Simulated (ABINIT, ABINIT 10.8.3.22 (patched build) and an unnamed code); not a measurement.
**BN (Qingsongite): one GW calculation in two programs**

Aim: repeat a many-body step on BN (Qingsongite) in a second program.

Method: LDA and many-body steps on it, plane waves, in ABINIT 10.8.3.22 (patched build) and the unnamed code.

### Step 1. Starting point

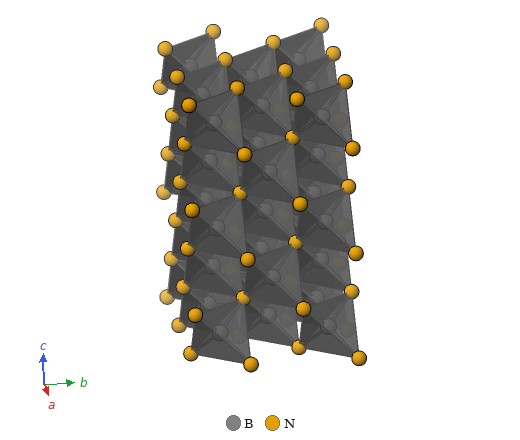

The starting structure, seen slightly off an axis (boron grey, nitrogen orange). 2×1×2 cells are drawn. This picture shows the conventional cell, with its axes. Some periodic images of atoms are drawn too.

As a file:

```cif
data_structure
_symmetry_space_group_name_H-M 'F-43m'
_symmetry_Int_Tables_number 216
_cell_length_a 3.6150
_cell_length_b 3.6150
_cell_length_c 3.6150
_cell_angle_alpha 90.000
_cell_angle_beta 90.000
_cell_angle_gamma 90.000
_cell_volume 47.24
loop_
_atom_site_label
_atom_site_type_symbol
_atom_site_symmetry_multiplicity
_atom_site_Wyckoff_symbol
_atom_site_fract_x
_atom_site_fract_y
_atom_site_fract_z
_atom_site_occupancy
B1 B 4 a 0.00000 0.00000 0.00000 1
N1 N 4 d 0.25000 0.25000 0.75000 1
```

The cell and positions come from the Crystallography Open Database and are kept as given unless a step says otherwise.

### Step 2. Empty states on the mesh, 6×6×6 mesh, 85 bands

This step: ABINIT 10.8.3.22 (patched build); DFT, LDA, plane waves, norm-conserving pseudopotentials.

The sums over transitions need many empty states on a uniform mesh; this step solves for them.

run.abi reads:

```
acell 3*1.0 Angstrom
rprim 
  -0.000000000000 1.807500000000 1.807500000000
  1.807500000000 0.000000000000 1.807500000000
  1.807500000000 1.807500000000 -0.000000000000
ntypat 2
znucl 5 7
natom 2
typat 1 2
xred 
  0.000000000000 0.000000000000 0.000000000000
  0.250000000000 0.250000000000 0.250000000000
pp_dirpath "pseudos"
pseudos "B.upf, N.upf"
ecut 36
ngkpt 6 6 6
nshiftk 1
shiftk 0 0 0
kptopt 1
chksymbreak 0
iscf -2
irdden 1
istwfk *1
nband 85
nbdbuf 6
tolwfr 1e-09
nstep 60
prtvol 0
indata_prefix "in"
outdata_prefix "out"
tmpdata_prefix "tmp"
```

On the command line:

```bash
$ abinit run.abi > log
```

Numbers of over 12 decimals in the logs are rounded to 6 here.

Output:

```text
.Version 10.8.3.22 of ABINIT. v10.8.2 released Aug 2026.

 Symmetries : space group F-4 3 m (#216); Bravais cF (face-center cubic)
[... echo of the input left out ...]
== DATASET  1 ==================================================================
-   mpi_nproc: 1, omp_nthreads: -1 (-1 if OMP is not activated)

--- !DatasetInfo
iteration_state: {dtset: 1, }
dimensions: {natom: 2, nkpt: 16, mband: 85, nsppol: 1, nspinor: 1, nspden: 1, mpw: 869, }
cutoff_energies: {ecut:  36.0, pawecutdg:  -1.0, }
[...]
6.42322    6.42322    6.42322    6.57062    6.90154    6.90154    6.90154    7.35821
   7.35821    7.39067    7.39067    7.39067    7.41187    7.41187    7.41187    7.50867
   7.50867    7.50867    7.61745    7.61761    7.62209
 prteigrs : prtvol=0 or 1, do not print more k-points.

== END DATASET(S) ==============================================================
================================================================================

 -outvars: echo values of variables after computation  --------
            nband          85
             nkpt          16
          spgroup         216
 [... the other variables as echoed above ...]

 Calculation completed.
```

Elapsed: 24 s, on 1 MPI rank of Arm Neoverse V1, shared host; peak memory 0.07 GiB.

This step gave:

| Property | Result |
| --- | --- |
| gap | 4.420 eV |
| k of the valence top | 0, 0, 0 |
| k of the conduction bottom | 0.5, 0.5, 0 |
| least direct gap | 8.748 eV |
| k points computed | 16 |
| lowest point of the top converged band, above the valence top | 178.8490 eV |

On this mesh the gap is 4.420 eV.

The density comes from a self-consistent run that is not shown.

### Step 3. Screening, 6×6×6 mesh, 34 bands, screening to 141.5 eV

The RPA dielectric matrix is built and inverted for each q.

This step: RPA screening on LDA, plane waves, norm-conserving pseudopotentials.

Changes to run.abi since step 2:

```diff
@@ -20,10 +20,11 @@
 chksymbreak 0
-iscf -2
-irdden 1
 istwfk *1
-nband 85
-nbdbuf 6
-tolwfr 1e-09
-nstep 60
-prtvol 0
+occopt 1
+irdwfk 1
+optdriver 3
+nband 34
+ecuteps 5.2
+inclvkb 2
+awtr 1
+symchi 1
 indata_prefix "in"
```

On the command line:

```bash
$ abinit run.abi > log
```

Output:

```text
.Version 10.8.3.22 of ABINIT. v10.8.2 released Aug 2026.

 Symmetries : space group F-4 3 m (#216); Bravais cF (face-center cubic)
[... echo of the input left out ...]
== DATASET  1 ==================================================================
-   mpi_nproc: 1, omp_nthreads: -1 (-1 if OMP is not activated)

--- !DatasetInfo
iteration_state: {dtset: 1, }
dimensions: {natom: 2, nkpt: 16, mband: 34, nsppol: 1, nspinor: 1, nspden: 1, mpw: 869, }
cutoff_energies: {ecut:  36.0, pawecutdg:  -1.0, }
electrons: {nelect:   8.00000000E+00, charge:   0.00000000E+00, occopt:   1.00000000E+00, tsmear:   1.00000000E-02, }

 SCREENING: Calculation of the susceptibility and dielectric matrices

 Based on a program developped by R.W. Godby, V. Olevano, G. Onida, and L. Reining.
 Incorporated in ABINIT by V. Olevano, G.-M. Rignanese, and M. Torrent.
.Using double precision arithmetic ; gwpc =  8

[... cell and pseudopotentials left out ...]
--------------------------------------------------------------------------------

 ==== K-mesh for the wavefunctions ====
 Number of points in the irreducible wedge :    16
[... list of points left out ...]
 Together with 24 symmetry operations and time-reversal symmetry
 yields   216 points in the full Brillouin Zone.

 ==== Q-mesh for the screening function ====
 Number of points in the irreducible wedge :    16
[... list of points left out ...]
 Together with 24 symmetry operations and time-reversal symmetry
 yields   216 points in the full Brillouin Zone.

 setmesh: FFT mesh size selected  =    18x   18x   18
          total number of points  =         5832

 vcoul_init : cutoff-mode = AUXILIARY_FUNCTION
 q-points for optical limit:   1
     1)      0.000010    0.000020    0.000030

- screening: taking advantage of time-reversal symmetry
- Maximum band index for partially occupied states nbvw = 4
- Remaining bands to be divided among processors   nbcw = 30
- Number of bands treated by each node ~30

 Number of electrons calculated from density =    8.0000; Expected =    8.0000
 average of density, n =  0.100376
 r_s =    1.3348
 omega_plasma =   30.5612 [eV]

 calculating chi0 at frequencies [eV] :
  1    0.000000E+00    0.000000E+00
  2    0.000000E+00    3.056116E+01

--------------------------------------------------------------------------------
  q-point number  1        q = ( 0.000000, 0.000000, 0.000000) [r.l.u.]
--------------------------------------------------------------------------------
[... chi0 elements left out ...]
 For q-point:  0.000010 0.000020 0.000030
  dielectric constant =   4.4430
  dielectric constant without local fields =   4.7882

  Average fulfillment of the sum rule on Im[epsilon] for q-point    1 :     69.95  [%]
[... wings left out ...]
  q-point number  2        q = ( 0.166667, 0.000000, 0.000000) [r.l.u.]
--------------------------------------------------------------------------------
[... chi0 elements left out ...]
  Average fulfillment of the sum rule on Im[epsilon] for q-point    2 :     90.67  [%]

 [... 14 further q-points ...]
```

It took 14 s on 1 MPI rank; peak memory 0.11 GiB.

Numbers from this step:

| Quantity | Value |
| --- | --- |
| ε∞ with local fields, on this mesh, along the program's q direction | 4.443 |
| the same without local fields | 4.788 |
| plasma frequency | 30.56 eV |
| plane waves in the screening matrix | 59 |

Local fields lower ε∞ by 7 %. On a Γ-centred mesh this coarse the value itself is usually too large, while a short band sum pulls it down.

### Step 4. ABINIT, norm-conserving, Godby-Needs plasmon pole

The self-energy is evaluated for the states that the input lists, and the levels follow from it, in one-shot runs by the linearised quasiparticle equation.

This step: G0W0 on LDA, plane waves, norm-conserving pseudopotentials.

Changes to run.abi since step 3:

```diff
@@ -23,8 +23,17 @@
 irdwfk 1
-optdriver 3
+optdriver 4
 nband 34
+gwcalctyp 0
+ecutsigx 36
+symsigma 1
+nkptgw 2
+kptgw 
+  0.0000000000 0.0000000000 0.0000000000
+  0.5000000000 0.5000000000 0.0000000000
+bdgw 
+  2 7
+  3 6
 ecuteps 5.2
-inclvkb 2
-awtr 1
-symchi 1
+irdscr 1
+ppmodel 1
 indata_prefix "in"
```

On the command line:

```bash
$ abinit run.abi > log
```

Output:

```text
.Version 10.8.3.22 of ABINIT. v10.8.2 released Aug 2026.

 Symmetries : space group F-4 3 m (#216); Bravais cF (face-center cubic)
[... echo of the input left out ...]
== DATASET  1 ==================================================================
-   mpi_nproc: 1, omp_nthreads: -1 (-1 if OMP is not activated)

--- !DatasetInfo
iteration_state: {dtset: 1, }
dimensions: {natom: 2, nkpt: 16, mband: 34, nsppol: 1, nspinor: 1, nspden: 1, mpw: 869, }
cutoff_energies: {ecut:  36.0, pawecutdg:  -1.0, }
electrons: {nelect:   8.00000000E+00, charge:   0.00000000E+00, occopt:   1.00000000E+00, tsmear:   1.00000000E-02, }

 SIGMA: Calculation of the GW corrections

 Based on a program developped by R.W. Godby, V. Olevano, G. Onida, and L. Reining.
 Incorporated in ABINIT by V. Olevano, G.-M. Rignanese, and M. Torrent.
.Using double precision arithmetic ; gwpc =  8

[... cell and pseudopotentials left out ...]
--------------------------------------------------------------------------------

 ==== K-mesh for the wavefunctions ====
 Number of points in the irreducible wedge :    16
[... list of points left out ...]
 Together with 24 symmetry operations and time-reversal symmetry
 yields   216 points in the full Brillouin Zone.

 ==== Q-mesh for screening function ====
 Number of points in the irreducible wedge :    16
[... list of points left out ...]
 Together with 24 symmetry operations and time-reversal symmetry
 yields   216 points in the full Brillouin Zone.

 vcoul_init : cutoff-mode = AUXILIARY_FUNCTION
 q-points for optical limit:   1
     1)      0.000010    0.000020    0.000030
 setmesh: FFT mesh size selected  =    25x   25x   25
          total number of points  =        15625

 Number of electrons calculated from density =    8.0000; Expected =    8.0000
 average of density, n =  0.100376
 r_s =    1.3348
 omega_plasma =   30.5612 [eV]

 === KS Band Gaps ===
  >>>> For spin  1
   Minimum direct gap =   8.7475 [eV], located at k-point      :   0.0000  0.0000  0.0000
   Fundamental gap    =   4.4200 [eV], Top of valence bands at :   0.0000  0.0000  0.0000
                                       Bottom of conduction at :   0.5000  0.5000  0.0000
 SIGMA fundamental parameters:
 PLASMON POLE MODEL  1
 number of plane-waves for SigmaX                  869
 number of plane-waves for SigmaC and W             59
 number of plane-waves for wavefunctions           869
 number of bands                                    34
 number of independent spin polarizations            1
 number of spinorial components                      1
 number of k-points in IBZ                          16
 number of q-points in IBZ                          16
 number of symmetry operations                      24
 number of k-points in BZ                          216
 number of q-points in BZ                          216
 number of frequencies for dSigma/dE                 9
 frequency step for dSigma/dE [eV]                0.25
 number of omega for Sigma on real axis              0
 max omega for Sigma on real axis  [eV]           0.00
 zcut for avoiding poles [eV]                     0.10

 EPSILON^-1 parameters (SCR file):
 dimension of the eps^-1 matrix on file             59
 dimension of the eps^-1 matrix used                59
 number of plane-waves for wavefunctions           869
 number of bands                                    34
 number of q-points in IBZ                          16
 number of frequencies                               2
 number of real frequencies                          1
 number of imag frequencies                          1

 matrix elements of self-energy operator (all in [eV])

 Perturbative Calculation

--- !SelfEnergy_ee
iteration_state: {dtset: 1, }
kpoint     : [   0.000,    0.000,    0.000, ]
spin       : 1
KS_gap     :    8.748
QP_gap     :   10.879
Delta_QP_KS:    2.132
data: !SigmaeeData |
     Band     E0 <VxcDFT>   SigX SigC(E0)      Z dSigC/dE  Sig(E)    E-E0       E
        2   8.006 -18.334 -22.055   2.904   0.829  -0.207 -19.011  -0.677   7.329
        3   8.006 -18.334 -22.055   2.904   0.829  -0.207 -19.011  -0.677   7.329
        4   8.006 -18.334 -22.055   2.904   0.829  -0.207 -19.011  -0.677   7.329
        5  16.753 -13.840  -7.141  -4.973   0.843  -0.186 -12.385   1.455  18.209
        6  16.753 -13.840  -7.141  -4.973   0.843  -0.186 -12.385   1.455  18.209
        7  16.753 -13.840  -7.141  -4.973   0.843  -0.186 -12.385   1.455  18.209

--- !SelfEnergy_ee
iteration_state: {dtset: 1, }
kpoint     : [   0.500,    0.500,    0.000, ]
spin       : 1
KS_gap     :    9.351
QP_gap     :   11.476
Delta_QP_KS:    2.126
data: !SigmaeeData |
     Band     E0 <VxcDFT>   SigX SigC(E0)      Z dSigC/dE  Sig(E)    E-E0       E
        3   3.075 -16.416 -21.623   3.829   0.818  -0.222 -17.543  -1.127   1.948
        4   3.075 -16.416 -21.623   3.829   0.818  -0.222 -17.543  -1.127   1.948
        5  12.426 -12.866  -7.423  -4.274   0.854  -0.171 -11.867   0.999  13.425
        6  17.261 -12.887  -6.730  -4.842   0.851  -0.175 -11.768   1.119  18.379

== END DATASET(S) ==============================================================
================================================================================

 -outvars: echo values of variables after computation  --------
           etotal      0.0000000000E+00
            nband          34
             nkpt          16
          spgroup         216
 [... the other variables as echoed above ...]

 Calculation completed.
```

Run time: 3.3 s. Hardware: 1 MPI rank; peak memory 0.11 GiB.

This step gave:

```
G0W0 gap on the points computed              : 6.096 eV
starting gap on the mesh                     : 4.420 eV
k of the valence top                         : 0, 0, 0
k of the conduction bottom                   : 0.5, 0.5, 0
Z at the valence top                         : 0.829
Z at the conduction bottom                   : 0.854
least direct G0W0 gap on the computed points : 10.88 eV
```

The gap on the mesh goes from 4.42 eV to 6.10 eV, a correction of +1.68 eV.

### Step 5. Screening, 6×6×6 mesh, 34 bands, screening to 141.5 eV

This step: RPA screening on LDA, plane waves, norm-conserving pseudopotentials.

Changes to run.abi since step 4:

```diff
@@ -23,17 +23,14 @@
 irdwfk 1
-optdriver 4
+optdriver 3
 nband 34
-gwcalctyp 0
-ecutsigx 36
-symsigma 1
-nkptgw 2
-kptgw 
-  0.0000000000 0.0000000000 0.0000000000
-  0.5000000000 0.5000000000 0.0000000000
-bdgw 
-  2 7
-  3 6
 ecuteps 5.2
-irdscr 1
-ppmodel 1
+inclvkb 2
+awtr 1
+symchi 1
+gwcalctyp 2
+nfreqre 16
+freqremax 40 eV
+nfreqim 8
+spmeth 1
+nomegasf 120
 indata_prefix "in"
```

On the command line:

```bash
$ abinit run.abi > log
```

Output:

```text
.Version 10.8.3.22 of ABINIT. v10.8.2 released Aug 2026.

 Symmetries : space group F-4 3 m (#216); Bravais cF (face-center cubic)
[... echo of the input left out ...]
== DATASET  1 ==================================================================
-   mpi_nproc: 1, omp_nthreads: -1 (-1 if OMP is not activated)

--- !DatasetInfo
iteration_state: {dtset: 1, }
dimensions: {natom: 2, nkpt: 16, mband: 34, nsppol: 1, nspinor: 1, nspden: 1, mpw: 869, }
cutoff_energies: {ecut:  36.0, pawecutdg:  -1.0, }
electrons: {nelect:   8.00000000E+00, charge:   0.00000000E+00, occopt:   1.00000000E+00, tsmear:   1.00000000E-02, }

 SCREENING: Calculation of the susceptibility and dielectric matrices

 Based on a program developped by R.W. Godby, V. Olevano, G. Onida, and L. Reining.
 Incorporated in ABINIT by V. Olevano, G.-M. Rignanese, and M. Torrent.
.Using double precision arithmetic ; gwpc =  8

[... cell and pseudopotentials left out ...]
--------------------------------------------------------------------------------

 ==== K-mesh for the wavefunctions ====
 Number of points in the irreducible wedge :    16
[... list of points left out ...]
 Together with 24 symmetry operations and time-reversal symmetry
 yields   216 points in the full Brillouin Zone.

 ==== Q-mesh for the screening function ====
 Number of points in the irreducible wedge :    16
[... list of points left out ...]
 Together with 24 symmetry operations and time-reversal symmetry
 yields   216 points in the full Brillouin Zone.

 setmesh: FFT mesh size selected  =    18x   18x   18
          total number of points  =         5832

 vcoul_init : cutoff-mode = AUXILIARY_FUNCTION
 q-points for optical limit:   1
     1)      0.000010    0.000020    0.000030

- screening: taking advantage of time-reversal symmetry
- Maximum band index for partially occupied states nbvw = 4
- Remaining bands to be divided among processors   nbcw = 30
- Number of bands treated by each node ~30

 Number of electrons calculated from density =    8.0000; Expected =    8.0000
 average of density, n =  0.100376
 r_s =    1.3348
 omega_plasma =   30.5612 [eV]

 calculating chi0 at frequencies [eV] :
  1    0.000000E+00    0.000000E+00
  2    2.666667E+00    0.000000E+00
  3    5.333333E+00    0.000000E+00
[...]
23    0.000000E+00    7.783396E+01
 24    0.000000E+00    1.095911E+02

--------------------------------------------------------------------------------
  q-point number  1        q = ( 0.000000, 0.000000, 0.000000) [r.l.u.]
--------------------------------------------------------------------------------
[... chi0 elements left out ...]
  [... further frequencies ...]

 No. of calculated frequencies >  15, stop printing
 For q-point:  0.000010 0.000020 0.000030
  dielectric constant =   4.4500
  dielectric constant without local fields =   4.7963

  Average fulfillment of the sum rule on Im[epsilon] for q-point    1 :     69.95  [%]
[... wings left out ...]
  q-point number  2        q = ( 0.166667, 0.000000, 0.000000) [r.l.u.]
--------------------------------------------------------------------------------
[... chi0 elements left out ...]
  [... further frequencies ...]

 No. of calculated frequencies >  15, stop printing
  Average fulfillment of the sum rule on Im[epsilon] for q-point    2 :     90.67  [%]

 [... 14 further q-points ...]
```

Elapsed: 18 s, on 1 MPI rank; peak memory 0.12 GiB.

Numbers from this step:

- ε∞ with local fields, on this mesh, along the program's q direction: 4.45
- the same without local fields: 4.796
- plasma frequency: 30.56 eV
- plane waves in the screening matrix: 59

(Part 1 of 2 ends here.)

[Paths, hosts, dates, memory and timing lines, banners, echoed tables and standing remarks are left out of the program output.]

[Logs are printed without paths, hosts, clocks, repeated set-up lines and the standing remarks that a program may print on its own settings, such as how far it seeks lower states.]

[Runs of the session that timed out or met a known fault of the program may be left out.]

[Hosts, paths, dates, database ids (printed as entryN), source tags and the programs' standing remarks are cut or masked in the printed files.]

[G0W0 gaps are taken among the corrected bands and points alone; a level outside them can change the order at an edge.]

[Where the unnamed code stands beside ABINIT at settings called matched, ABINIT's density can come from a denser mesh and the files from another edition; pairs whose starting gaps differed by over 0.03 eV were left out, so agreement reads better than it is.]
